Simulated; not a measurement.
**ZnCu: a two-dimensional strain map**

This session takes ZnCu and sets out to strain the cell in the xy plane and along z independently.

Program: an electronic-structure code. Level of theory: DFT PBE, scalar-relativistic, plane waves, PAW. These are calculated values, not measurements.

## 1. The starting structure

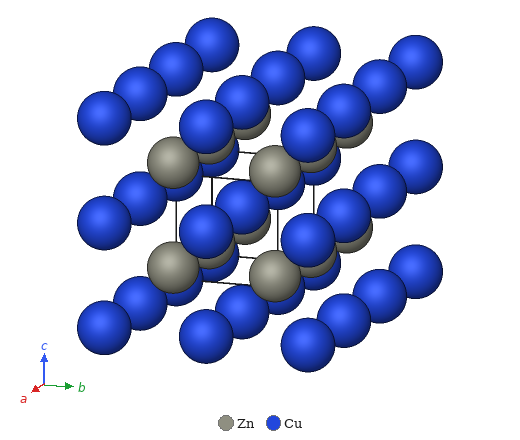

Start, viewed slightly off an axis; zinc grey, copper blue. 3×2×2 cells are drawn. Atoms on the faces are drawn again on the opposite ones.

As a file:

```
Zn Cu
1.0
     2.94500    0.00000    0.00000
     0.00000    2.94500    0.00000
     0.00000    0.00000    2.94500
Zn Cu
1 1
Direct
  0.50000 0.50000 0.50000
  0.00000 0.00000 0.00000
```

No relaxation comes first: the listed cell is the starting point.

## 2. Zero of energy

The reference gives a free energy of -9944.3835 eV, pressure 2.31 GPa, largest force 0.000 eV/Å and gap on the mesh none (metal). It was computed beforehand with the settings of the runs below.

## 3. The scan: a two-dimensional strain map

The cell is strained by p along both x and y and by q along z, with fractional coordinates fixed.

## 4. p = -0.080, q = -0.080

input.yaml reads:

```yaml
crystal:
  lattice:
    - [2.7094, 0.0, 0.0]
    - [0.0, 2.7094, 0.0]
    - [0.0, 0.0, 2.7094]
  atoms:
    - { symbol: Zn, position: [0.5, 0.5, 0.5] }
    - { symbol: Cu, position: [0.0, 0.0, 0.0] }
basis:
  ecutwfc: 420
kpoints:
  mp_grid: { grid: [16, 16, 16] }
hamiltonian:
  xc: pbe
scf:
  occupations: { method: gaussian, width: 0.15 }
output:
  forces: true
  stress: true
  eigenvalues: true
```

Run with:

```console
$ dft run input.yaml --threads 1 --pin off --max-ram 2560MiB --backend cpu --events-out ev --progress --plain --runs-dir out
```

The log of the run (excerpt; [...] marks lines left out):

```text
Warning: RAYON_NUM_THREADS=1 ignored (pool sized by the plan → 1); use --threads N
[...]
Pseudopotentials: kind: paw
Pseudopotential: Zn, paw, valence charge 12, recommended cutoff 420 eV (normal), Zn.paw
Pseudopotential: Cu, paw, valence charge 19, recommended cutoff 420 eV (normal), Cu.paw
Functional definition: PBE
[...]
Crystal: 2 atoms, lattice volume = 19.889 Å³
Basis set: ecut = 420 eV, 389 PW (Γ), exchange–correlation on 40×40×40 points (8 copies of the dense FFT grid, shifted against one another)
Bands: 20, of which v1, the nominal top of the filled ones, is band 16 counted from 1 (15 counted from 0)
Symmetry: 48 space group operations
Space group: Pm-3m (ITA 221), of the structure as read, at distance tolerance 2.7e-5 Å
[...]
SCF converged after 6 iterations
Free energy (F): -9943.499667 eV
[...]
E sigma→0 (E₀):  -9943.497049 eV
Entropy (-TS):   -0.005237 eV (-2.618 meV/atom)
Fermi energy:    19.944390 eV
[...]
--- Forces (eV/Å), atoms counted from 1 ---
  atom   1  Zn     0.00000000     0.00000000     0.00000000
  atom   2  Cu    -0.00000000     0.00000000     0.00000000
[...]
--- Stress (GPa, compression-positive) ---
       60.336075      -0.000000       0.000000
        0.000000      60.336075       0.000000
        0.000000       0.000000      60.336075
  P = ⅓ Tr σ = 60.3361 GPa (603.361 kbar)
--- Band table (eV; the first three rows and the last of 165) ---
  k-point 0: bands = ["-93.8862", "-51.2516", "-51.2516", "-51.2516", "7.2677", "10.8288", "10.8288", "12.0794", "12.0794", "12.0794", "15.4401", "15.4401", "16.6135", "16.6135", "16.6135", "26.9342", "26.9342", "26.9342", "32.7451", "32.7451"]
[...]
```

It took 3.7 s on 1 thread of Arm Neoverse V1, shared host; peak memory 0.34 GiB.

## 5. Point p = -0.080, q = 0.000

input.yaml: that of step 4 with these lines changed.

```diff
@@ -4,3 +4,3 @@
     - [0.0, 2.7094, 0.0]
-    - [0.0, 0.0, 2.7094]
+    - [0.0, 0.0, 2.945]
   atoms:
```

Run with:

```console
$ dft run input.yaml --threads 1 --pin off --max-ram 2560MiB --backend cpu --events-out ev --progress --plain --runs-dir out
```

The log of the run (excerpt; [...] marks lines left out):

```text
Warning: RAYON_NUM_THREADS=1 ignored (pool sized by the plan → 1); use --threads N
[...]
[... 4 set-up lines as earlier in the session ...]
[...]
Crystal: 2 atoms, lattice volume = 21.619 Å³
[...]
--- Stress (GPa, compression-positive) ---
       34.066678       0.000000       0.000000
        0.000000      34.066678       0.000000
        0.000000       0.000000      33.652855
  P = ⅓ Tr σ = 33.9287 GPa (339.287 kbar)
--- Band table (eV; the first three rows and the last of 405) ---
  k-point 0: bands = ["-95.5494", "-52.9365", "-52.9027", "-52.9027", "6.1192", "9.3506", "9.3628", "10.3614", "10.3614", "10.5086", "13.7026", "13.8701", "14.8553", "14.8553", "14.9419", "22.6098", "25.8171", "25.8171", "28.8023", "31.1027"]
[...]
```

Run time: 8.7 s. Hardware: 1 thread of Arm Neoverse V1, shared host; peak memory 0.43 GiB.

## 6. p = -0.080, q = 0.080

input.yaml: that of step 5 with these lines changed.

```diff
@@ -4,3 +4,3 @@
     - [0.0, 2.7094, 0.0]
-    - [0.0, 0.0, 2.945]
+    - [0.0, 0.0, 3.1806]
   atoms:
```

Run with:

```console
$ dft run input.yaml --threads 1 --pin off --max-ram 2560MiB --backend cpu --events-out ev --progress --plain --runs-dir out
```

The log of the run (excerpt; [...] marks lines left out):

```text
Warning: RAYON_NUM_THREADS=1 ignored (pool sized by the plan → 1); use --threads N
[...]
[... 4 set-up lines as earlier in the session ...]
[...]
Crystal: 2 atoms, lattice volume = 23.348 Å³
[...]
--- Stress (GPa, compression-positive) ---
       16.610492       0.000000       0.000000
        0.000000      16.610492       0.000000
        0.000000       0.000000      16.350173
  P = ⅓ Tr σ = 16.5237 GPa (165.237 kbar)
--- Band table (eV; the first three rows and the last of 405) ---
  k-point 0: bands = ["-96.9562", "-54.3545", "-54.3022", "-54.3022", "5.1514", "8.0290", "8.0675", "8.9093", "8.9093", "9.1145", "12.2500", "12.4641", "13.3864", "13.3864", "13.5437", "19.2062", "24.8801", "24.8801", "24.9800", "29.7236"]
[...]
```

It took 9 s on 1 thread of Arm Neoverse V1, shared host; peak memory 0.44 GiB.

## 7. Point p = 0.000, q = -0.080

input.yaml: that of step 6 with these lines changed.

```diff
@@ -2,5 +2,5 @@
   lattice:
-    - [2.7094, 0.0, 0.0]
-    - [0.0, 2.7094, 0.0]
-    - [0.0, 0.0, 3.1806]
+    - [2.945, 0.0, 0.0]
+    - [0.0, 2.945, 0.0]
+    - [0.0, 0.0, 2.7094]
   atoms:
```

Run with:

```console
$ dft run input.yaml --threads 1 --pin off --max-ram 2560MiB --backend cpu --events-out ev --progress --plain --runs-dir out
```

The log of the run (excerpt; [...] marks lines left out):

```text
[...]
SCF converged after 6 iterations
Free energy (F): -9944.269312 eV
[...]
E sigma→0 (E₀):  -9944.266444 eV
Entropy (-TS):   -0.005736 eV (-2.868 meV/atom)
Fermi energy:    16.154448 eV
[...]
--- Forces (eV/Å), atoms counted from 1 ---
  atom   1  Zn    -0.00000000     0.00000000     0.00000000
  atom   2  Cu    -0.00000000     0.00000000     0.00000000
[...]
--- Stress (GPa, compression-positive) ---
       14.277611       0.000000       0.000000
        0.000000      14.277611       0.000000
        0.000000       0.000000      17.697218
  P = ⅓ Tr σ = 15.4175 GPa (154.175 kbar)
--- Band table (eV; the first three rows and the last of 405) ---
  k-point 0: bands = ["-97.0796", "-54.4559", "-54.4559", "-54.4247", "5.0819", "7.9493", "8.0023", "8.7491", "8.8961", "8.8961", "12.2073", "12.3881", "13.2197", "13.3199", "13.3199", "21.6035", "21.6035", "24.8111", "27.1127", "27.5561"]
[...]
```

It took 8.8 s on 1 thread of Arm Neoverse V1, shared host; peak memory 0.44 GiB.

## 8. At p = 0.000, q = 0.080

input.yaml: that of step 7 with these lines changed.

```diff
@@ -4,3 +4,3 @@
     - [0.0, 2.945, 0.0]
-    - [0.0, 0.0, 2.7094]
+    - [0.0, 0.0, 3.1806]
   atoms:
@@ -20 +20,5 @@
   eigenvalues: true
+  write_density: true
+  write_potential: true
+  elf: true
+  volumetric_format: npy
```

Run with:

```console
$ dft run input.yaml --threads 1 --pin off --max-ram 2560MiB --backend cpu --events-out ev --progress --plain --runs-dir out
```

The log of the run (excerpt; [...] marks lines left out):

```text
[...]
SCF converged after 6 iterations
Free energy (F): -9944.356702 eV
[...]
E sigma→0 (E₀):  -9944.353232 eV
Entropy (-TS):   -0.006939 eV (-3.470 meV/atom)
Fermi energy:    13.146320 eV
[...]
--- Forces (eV/Å), atoms counted from 1 ---
  atom   1  Zn     0.00000000    -0.00000000     0.00000000
  atom   2  Cu    -0.00000000     0.00000000     0.00000000
[...]
--- Stress (GPa, compression-positive) ---
       -5.669452       0.000000       0.000000
        0.000000      -5.669452       0.000000
        0.000000       0.000000      -5.763352
  P = ⅓ Tr σ = -5.7008 GPa (-57.008 kbar)
--- Band table (eV; the first three rows and the last of 405) ---
  k-point 0: bands = ["-99.6752", "-57.0601", "-57.0391", "-57.0391", "3.3557", "5.5256", "5.5602", "6.1122", "6.1122", "6.1874", "9.7467", "9.8256", "10.5530", "10.5530", "10.6256", "17.4633", "19.9349", "19.9349", "22.3193", "24.5902"]
[...]
```

Wall time 14 s (1 thread of Arm Neoverse V1, shared host); peak memory 0.45 GiB.

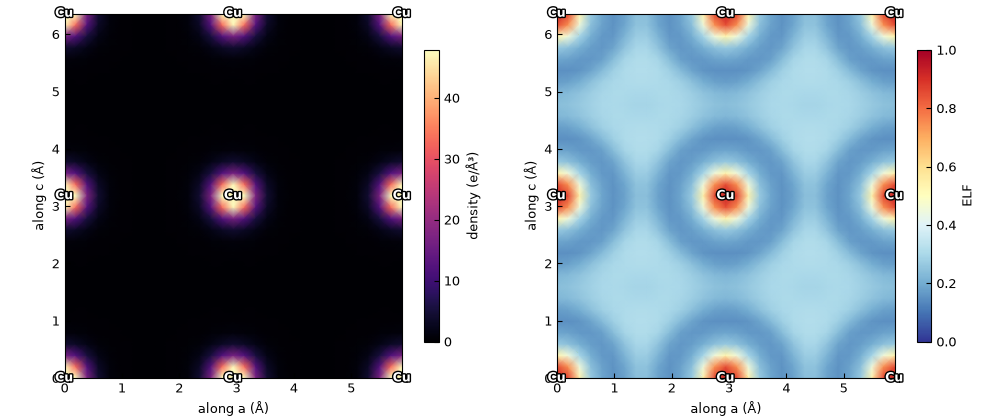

Density (left) and ELF (right) in a lattice plane of the grid's cell (edges 2.94 and 3.18 Å, at 0.000 of the third edge), which holds Cu. Only atoms in the plane are labelled; the density scale stops at 47.87 e/Å³. Both are smooth fields of the valence electrons: close to the nuclei they are not physical.

## 9. p = 0.080, q = -0.080

input.yaml: that of step 8 with these lines changed.

```diff
@@ -2,5 +2,5 @@
   lattice:
-    - [2.945, 0.0, 0.0]
-    - [0.0, 2.945, 0.0]
-    - [0.0, 0.0, 3.1806]
+    - [3.1806, 0.0, 0.0]
+    - [0.0, 3.1806, 0.0]
+    - [0.0, 0.0, 2.7094]
   atoms:
```

Run with:

```console
$ dft run input.yaml --threads 1 --pin off --max-ram 2560MiB --backend cpu --events-out ev --progress --plain --runs-dir out
```

The log of the run (excerpt; [...] marks lines left out):

```text
[...]
SCF converged after 6 iterations
Free energy (F): -9944.331890 eV
[...]
E sigma→0 (E₀):  -9944.328743 eV
Entropy (-TS):   -0.006294 eV (-3.147 meV/atom)
Fermi energy:    13.273373 eV
[...]
--- Forces (eV/Å), atoms counted from 1 ---
  atom   1  Zn     0.00000000    -0.00000000     0.00000000
  atom   2  Cu    -0.00000000     0.00000000     0.00000000
[...]
--- Stress (GPa, compression-positive) ---
       -6.054555       0.000000       0.000000
        0.000000      -6.054555       0.000000
        0.000000       0.000000      -1.368109
  P = ⅓ Tr σ = -4.4924 GPa (-44.924 kbar)
--- Band table (eV; the first three rows and the last of 405) ---
  k-point 0: bands = ["-99.5848", "-56.9650", "-56.9650", "-56.9287", "3.4083", "5.5088", "5.6596", "6.0989", "6.3060", "6.3060", "9.6794", "9.9651", "10.5731", "10.7650", "10.7650", "17.5216", "17.5216", "22.0272", "22.7510", "23.1944"]
[...]
```

Run time: 15 s. Hardware: 1 thread of Arm Neoverse V1, shared host; peak memory 0.45 GiB.

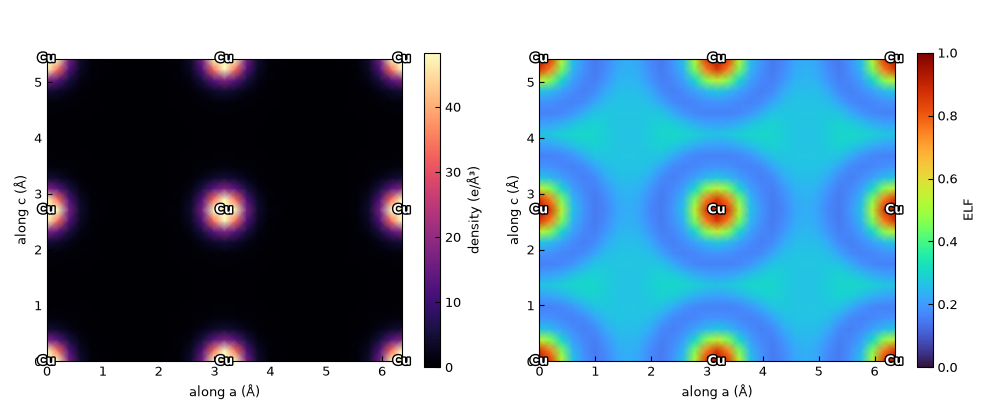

Density (left) and ELF (right) in a lattice plane of the grid's cell (edges 3.18 and 2.71 Å, at 0.000 of the third edge), which holds Cu. Only atoms in the plane are labelled; the density scale stops at 48.32 e/Å³. Both are smooth fields of the valence electrons: close to the nuclei they are not physical.

## 10. p = 0.080, q = 0.000

input.yaml: that of step 9 with these lines changed.

```diff
@@ -4,3 +4,3 @@
     - [0.0, 3.1806, 0.0]
-    - [0.0, 0.0, 2.7094]
+    - [0.0, 0.0, 2.945]
   atoms:
@@ -20,5 +20 @@
   eigenvalues: true
-  write_density: true
-  write_potential: true
-  elf: true
-  volumetric_format: npy
```

Run with:

```console
$ dft run input.yaml --threads 1 --pin off --max-ram 2560MiB --backend cpu --events-out ev --progress --plain --runs-dir out
```

The log of the run (excerpt; [...] marks lines left out):

```text
[...]
SCF converged after 6 iterations
Free energy (F): -9944.238147 eV
[...]
E sigma→0 (E₀):  -9944.235161 eV
Entropy (-TS):   -0.005972 eV (-2.986 meV/atom)
Fermi energy:    11.854309 eV
[...]
--- Forces (eV/Å), atoms counted from 1 ---
  atom   1  Zn     0.00000000    -0.00000000    -0.00000000
  atom   2  Cu     0.00000000     0.00000000     0.00000000
[...]
--- Stress (GPa, compression-positive) ---
      -11.182982      -0.000000      -0.000000
       -0.000000     -11.182982      -0.000000
       -0.000000      -0.000000     -10.245762
  P = ⅓ Tr σ = -10.8706 GPa (-108.706 kbar)
--- Band table (eV; the first three rows and the last of 405) ---
  k-point 0: bands = ["-100.7736", "-58.1539", "-58.1539", "-58.1348", "2.6370", "4.4378", "4.4914", "4.9093", "4.9847", "4.9847", "8.6759", "8.7704", "9.3792", "9.4591", "9.4591", "16.7706", "16.7706", "19.2408", "20.9095", "21.5908"]
[...]
```

It took 15 s on 1 thread of Arm Neoverse V1, shared host; peak memory 0.48 GiB.

## 11. p = 0.080, q = 0.080

input.yaml: that of step 10 with these lines changed.

```diff
@@ -4,3 +4,3 @@
     - [0.0, 3.1806, 0.0]
-    - [0.0, 0.0, 2.945]
+    - [0.0, 0.0, 3.1806]
   atoms:
```

Run with:

```console
$ dft run input.yaml --threads 1 --pin off --max-ram 2560MiB --backend cpu --events-out ev --progress --plain --runs-dir out
```

The log of the run (excerpt; [...] marks lines left out):

```text
[...]
SCF converged after 7 iterations
Free energy (F): -9944.049984 eV
[...]
E sigma→0 (E₀):  -9944.046191 eV
Entropy (-TS):   -0.007586 eV (-3.793 meV/atom)
Fermi energy:    10.648522 eV
[...]
--- Forces (eV/Å), atoms counted from 1 ---
  atom   1  Zn     0.00000000    -0.00000000    -0.00000000
  atom   2  Cu    -0.00000000     0.00000000     0.00000000
[...]
--- Stress (GPa, compression-positive) ---
      -14.148724      -0.000000       0.000000
        0.000000     -14.148724       0.000000
        0.000000       0.000000     -14.148724
  P = ⅓ Tr σ = -14.1487 GPa (-141.487 kbar)
--- Band table (eV; the first three rows and the last of 165) ---
  k-point 0: bands = ["-101.7894", "-59.1671", "-59.1671", "-59.1671", "1.9846", "3.4573", "3.4573", "3.8574", "3.8574", "3.8574", "7.7529", "7.7529", "8.3670", "8.3670", "8.3670", "16.1397", "16.1397", "16.1397", "19.6334", "20.6144"]
[...]
```

It took 5.5 s on 1 thread of Arm Neoverse V1, shared host; peak memory 0.37 GiB.

## 12. At p = -0.080, q = -0.040

input.yaml: that of step 11 with these lines changed.

```diff
@@ -2,5 +2,5 @@
   lattice:
-    - [3.1806, 0.0, 0.0]
-    - [0.0, 3.1806, 0.0]
-    - [0.0, 0.0, 3.1806]
+    - [2.7094, 0.0, 0.0]
+    - [0.0, 2.7094, 0.0]
+    - [0.0, 0.0, 2.8272]
   atoms:
@@ -20 +20,5 @@
   eigenvalues: true
+  write_density: true
+  write_potential: true
+  elf: true
+  volumetric_format: npy
```

Run with:

```console
$ dft run input.yaml --threads 1 --pin off --max-ram 2560MiB --backend cpu --events-out ev --progress --plain --runs-dir out
```

The log of the run (excerpt; [...] marks lines left out):

```text
[...]
SCF converged after 6 iterations
Free energy (F): -9943.784021 eV
[...]
E sigma→0 (E₀):  -9943.781442 eV
Entropy (-TS):   -0.005157 eV (-2.578 meV/atom)
Fermi energy:    18.927279 eV
[...]
--- Forces (eV/Å), atoms counted from 1 ---
  atom   1  Zn     0.00000000    -0.00000000     0.00000000
  atom   2  Cu    -0.00000000    -0.00000000     0.00000000
[...]
--- Stress (GPa, compression-positive) ---
       45.868592       0.000000       0.000000
        0.000000      45.868592       0.000000
        0.000000       0.000000      45.469284
  P = ⅓ Tr σ = 45.7355 GPa (457.355 kbar)
--- Band table (eV; the first three rows and the last of 405) ---
  k-point 0: bands = ["-94.7525", "-52.1302", "-52.1115", "-52.1115", "6.6679", "10.0690", "10.0732", "11.1830", "11.1830", "11.2710", "14.5322", "14.6356", "15.6944", "15.6944", "15.7395", "24.6395", "26.3506", "26.3506", "30.8107", "31.8914"]
[...]
```

Wall time 12 s (1 thread of Arm Neoverse V1, shared host); peak memory 0.43 GiB.

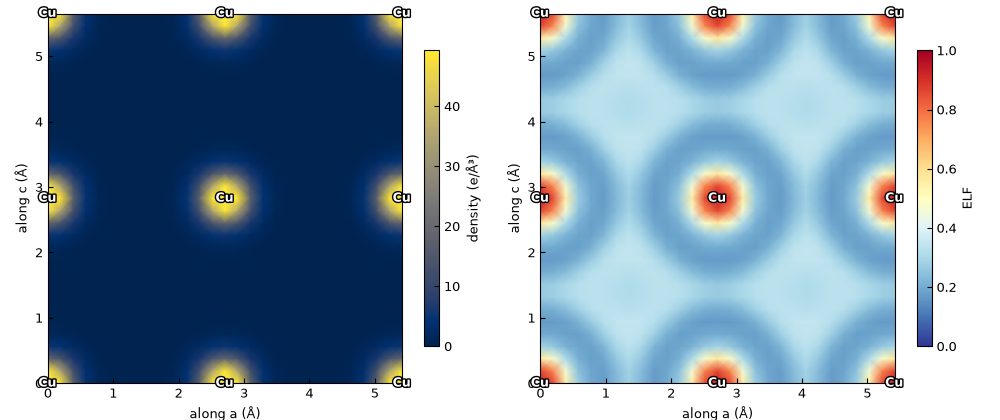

Density (left) and ELF (right) in a lattice plane of the grid's cell (edges 2.71 and 2.83 Å, at 0.000 of the third edge), which holds Cu. Only atoms in the plane are labelled; the density scale stops at 49.30 e/Å³. Both are smooth fields of the valence electrons: close to the nuclei they are not physical.

## 13. p = -0.080, q = 0.040

input.yaml: that of step 12 with these lines changed.

```diff
@@ -4,3 +4,3 @@
     - [0.0, 2.7094, 0.0]
-    - [0.0, 0.0, 2.8272]
+    - [0.0, 0.0, 3.0628]
   atoms:
@@ -20,5 +20 @@
   eigenvalues: true
-  write_density: true
-  write_potential: true
-  elf: true
-  volumetric_format: npy
```

Run with:

```console
$ dft run input.yaml --threads 1 --pin off --max-ram 2560MiB --backend cpu --events-out ev --progress --plain --runs-dir out
```

The log of the run (excerpt; [...] marks lines left out):

```text
[...]
SCF converged after 6 iterations
Free energy (F): -9944.152321 eV
[...]
E sigma→0 (E₀):  -9944.149575 eV
Entropy (-TS):   -0.005492 eV (-2.746 meV/atom)
Fermi energy:    17.085482 eV
[...]
--- Forces (eV/Å), atoms counted from 1 ---
  atom   1  Zn     0.00000000     0.00000000     0.00000000
  atom   2  Cu    -0.00000000    -0.00000000     0.00000000
[...]
--- Stress (GPa, compression-positive) ---
       24.238060       0.000000       0.000000
        0.000000      24.238060       0.000000
        0.000000       0.000000      24.632877
  P = ⅓ Tr σ = 24.3697 GPa (243.697 kbar)
--- Band table (eV; the first three rows and the last of 405) ---
  k-point 0: bands = ["-96.2812", "-53.6731", "-53.6311", "-53.6311", "5.6155", "8.6713", "8.6959", "9.6066", "9.6066", "9.7904", "12.9438", "13.1479", "14.0897", "14.0897", "14.2123", "20.8091", "25.3288", "25.3288", "26.8400", "30.3841"]
[...]
```

It took 9.3 s on 1 thread of Arm Neoverse V1, shared host; peak memory 0.43 GiB.

## 14. Point p = -0.040, q = -0.080

input.yaml: that of step 13 with these lines changed.

```diff
@@ -2,5 +2,5 @@
   lattice:
-    - [2.7094, 0.0, 0.0]
-    - [0.0, 2.7094, 0.0]
-    - [0.0, 0.0, 3.0628]
+    - [2.8272, 0.0, 0.0]
+    - [0.0, 2.8272, 0.0]
+    - [0.0, 0.0, 2.7094]
   atoms:
```

Run with:

```console
$ dft run input.yaml --threads 1 --pin off --max-ram 2560MiB --backend cpu --events-out ev --progress --plain --runs-dir out
```

The log of the run (excerpt; [...] marks lines left out):

```text
[...]
SCF converged after 6 iterations
Free energy (F): -9944.005064 eV
[...]
E sigma→0 (E₀):  -9944.002483 eV
Entropy (-TS):   -0.005161 eV (-2.581 meV/atom)
Fermi energy:    17.926656 eV
[...]
--- Forces (eV/Å), atoms counted from 1 ---
  atom   1  Zn     0.00000000     0.00000000     0.00000000
  atom   2  Cu     0.00000000     0.00000000     0.00000000
[...]
--- Stress (GPa, compression-positive) ---
       33.090349       0.000000       0.000000
        0.000000      33.090349       0.000000
        0.000000       0.000000      34.262885
  P = ⅓ Tr σ = 33.4812 GPa (334.812 kbar)
--- Band table (eV; the first three rows and the last of 405) ---
  k-point 0: bands = ["-95.5829", "-52.9543", "-52.9543", "-52.9367", "6.0985", "9.3295", "9.3459", "10.3147", "10.4026", "10.4026", "13.7192", "13.8259", "14.8085", "14.8572", "14.8572", "24.0860", "24.0860", "25.7976", "29.7394", "30.3451"]
[...]
```

Run time: 8.4 s. Hardware: 1 thread of Arm Neoverse V1, shared host; peak memory 0.43 GiB.

## 15. p = -0.040, q = 0.000

input.yaml: that of step 14 with these lines changed.

```diff
@@ -4,3 +4,3 @@
     - [0.0, 2.8272, 0.0]
-    - [0.0, 0.0, 2.7094]
+    - [0.0, 0.0, 2.945]
   atoms:
```

Run with:

```console
$ dft run input.yaml --threads 1 --pin off --max-ram 2560MiB --backend cpu --events-out ev --progress --plain --runs-dir out
```

The log of the run (excerpt; [...] marks lines left out):

```text
[...]
SCF converged after 6 iterations
Free energy (F): -9944.281897 eV
[...]
E sigma→0 (E₀):  -9944.279085 eV
Entropy (-TS):   -0.005624 eV (-2.812 meV/atom)
Fermi energy:    16.144843 eV
[...]
--- Forces (eV/Å), atoms counted from 1 ---
  atom   1  Zn    -0.00000000    -0.00000000     0.00000000
  atom   2  Cu    -0.00000000    -0.00000000     0.00000000
[...]
--- Stress (GPa, compression-positive) ---
       14.989996       0.000000       0.000000
        0.000000      14.989996       0.000000
        0.000000       0.000000      14.703096
  P = ⅓ Tr σ = 14.8944 GPa (148.944 kbar)
--- Band table (eV; the first three rows and the last of 405) ---
  k-point 0: bands = ["-97.1102", "-54.4869", "-54.4723", "-54.4723", "5.0634", "7.9555", "7.9695", "8.7947", "8.7947", "8.8572", "12.2499", "12.3207", "13.2315", "13.2315", "13.2744", "21.5849", "23.0824", "23.0824", "27.2220", "28.2457"]
[...]
```

It took 8.8 s on 1 thread of Arm Neoverse V1, shared host; peak memory 0.44 GiB.

(Continued in part 2 of 2.)
